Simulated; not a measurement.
# Neighbours in GaN, shell by shell

GaN (space group P6₃mc, No. 186), with a = 3.183 Å and c = 5.184 Å. The picture shows the structure after relaxing cell and atoms with r²SCAN.

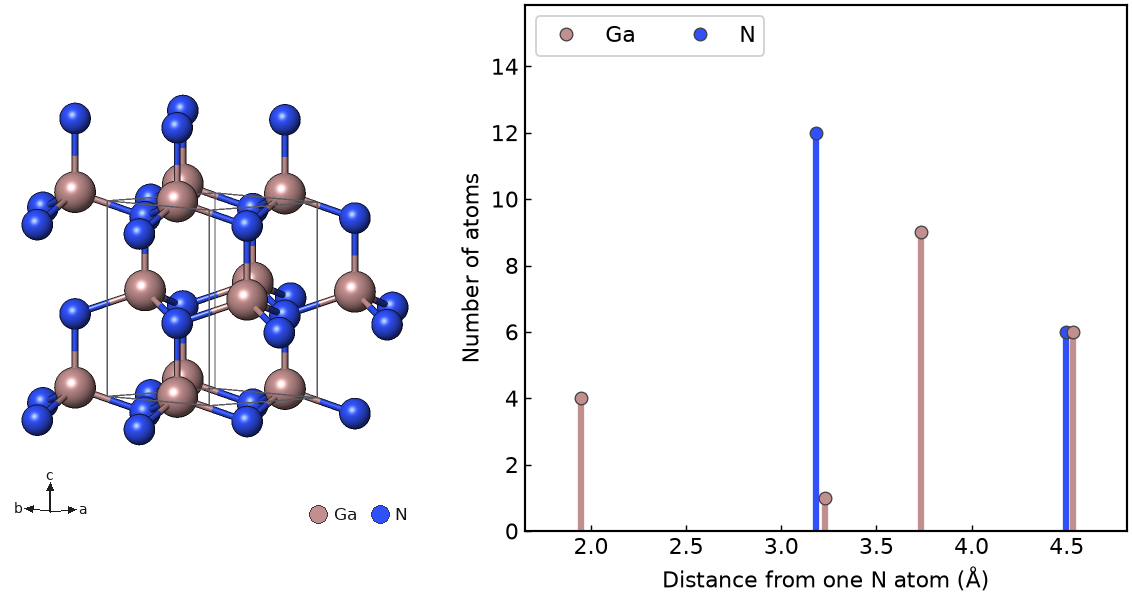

Counting outward from one N, the atoms come in shells: 4 Ga at 1.95 Å, 12 N at 3.18 Å, 1 Ga at 3.23 Å and 9 Ga at 3.73 Å. These are the distances at which a pair distribution function of the crystal peaks. The nearest other N atoms lie 3.18 Å away, 1.63 times as far as the first shell.

| distance (Å) | element | atoms |
| --- | --- | --- |
| 1.947 | Ga | 4 |
| 3.180 | N | 12 |
| 3.230 | Ga | 1 |
| 3.733 | Ga | 9 |
| 4.497 | N | 6 |
| 4.535 | Ga | 6 |

The run (cell relaxation, r2SCAN, GaN, 4 atoms, k-mesh 9×9×6, cutoff 500 eV) took 32 s on 4 threads of Arm Neoverse N1, shared host.
